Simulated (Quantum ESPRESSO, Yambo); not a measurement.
In doubt: a PseudoDojo file used here is known to give poor structures and forces, which bears on pressures, cells, forces and phonons.

A series of runs on CuI (Marshite).

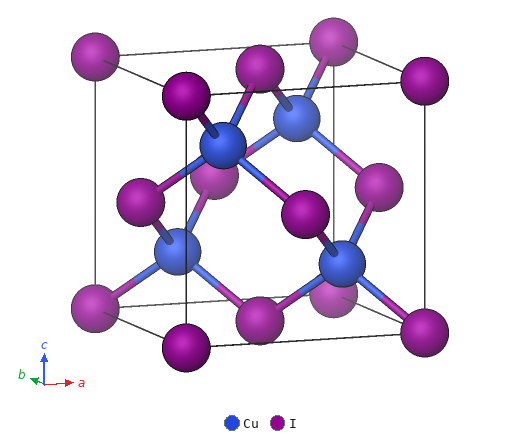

The structure (copper blue, iodine purple). Bonds to atoms that aren't drawn are left out. Some periodic images of atoms are drawn too.

The database entry behind the starting cell differs from later determinations by our own check (about 0.15 % long (mineral sample)), so it need not match the best structure at ambient conditions.

The structure is cubic, space group F-43m (No. 216). The conventional cell has a = 6.063 Å, b = 6.063 Å, c = 6.063 Å, α = 90.00°, β = 90.00°, γ = 90.00°. Cu has 4 I at 2.63 Å nearest. Nearest to I lie 4 Cu at 2.63 Å. Farther neighbours and most contacts between anions are not listed.

```
Cu I
1.0
     0.00000    3.03150    3.03150
     3.03150    0.00000    3.03150
     3.03150    3.03150    0.00000
Cu I
1 1
Direct
  0.25000 0.25000 0.25000
  0.00000 0.00000 0.00000
```

The cell and positions come from the Crystallography Open Database and are kept as given unless a step says otherwise. Spin-orbit coupling is left out unless a run names it.

Binding of the lowest exciton below the direct gap on several meshes. The term is the screened Coulomb energy of one cell of the mesh. Program: Yambo 5.3.0.

| run | mesh cell's Coulomb term (eV) | binding (eV) |
| --- | --- | --- |
| 12×12×12 | 0.1466 | 0.132 |
| 10×10×10 | 0.1744 | 0.156 |
| 8×8×8 | 0.2125 | 0.189 |
| 4×4×4 | 0.2821 | 0.252 |

**Question.** Fit the values against the mesh cell's Coulomb term by a straight line and predict the withheld run, 6×6×6 (mesh cell's Coulomb term = 0.2596). How good is the prediction?

Least squares: the means are x = 0.2039 and y = 0.182 eV; Σ(x − x̄)(y − ȳ) = 0.009202 and Σ(x − x̄)² = 0.01034, so the slope is 0.8902.

binding: 0.001 +0.8902 x eV, with an r.m.s. residual of 0.001 eV. It predicts 0.232 eV; the run gave 0.231 eV, a miss of −0.001 eV, 1 % of the range of the series. The prediction is good.

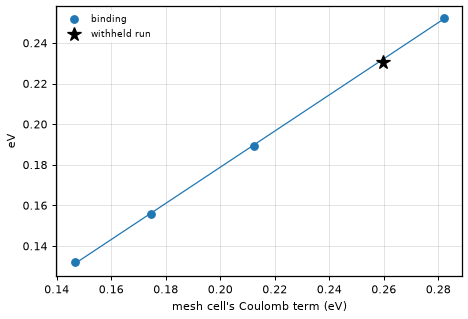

The fit and the withheld run.

The binding follows the mesh's own term while the mesh is too coarse to resolve the exciton, and levels off only beyond that, so no converged binding can be read from this line.

Limits: not at the basis limit; d shell near the gap, gap tends to lie low; no spin-orbit coupling.

Measured cost of this study's runs, whether or not they are used above (PBE, CuI, 2 atoms, cutoff 84 Ry), all on 8 MPI ranks of Arm Neoverse V2, shared host:

| program | run | k-mesh | bands | wall time |
| --- | --- | --- | --- | --- |
| Quantum ESPRESSO's pw.x | SCF | 6×6×6 | – | 5.5 s |
| Quantum ESPRESSO's pw.x | states at fixed density | 6×6×6 | 35 | 2.5 s |
| Quantum ESPRESSO's pw.x | states at fixed density | 8×8×8 | 35 | 4 s |
| Quantum ESPRESSO's pw.x | states at fixed density | 10×10×10 | 35 | 5.7 s |
| Quantum ESPRESSO's pw.x | states at fixed density | 12×12×12 | 35 | 8.3 s |

Each time is that of one step. Some steps read the files of earlier runs, which need not all be listed here.

[Paths, hosts, dates, memory and timing lines, banners, echoed tables and standing remarks are left out of the program output.]

[Logs are printed without paths, hosts, clocks, repeated set-up lines and the standing remarks that a program may print on its own settings, such as how far it seeks lower states.]

[Runs of the session that timed out or met a known fault of the program may be left out.]

[Hosts, paths, dates, database ids (printed as entryN), source tags and the programs' standing remarks are cut or masked in the printed files.]

[This study's Quantum ESPRESSO runs used version 7.5.]
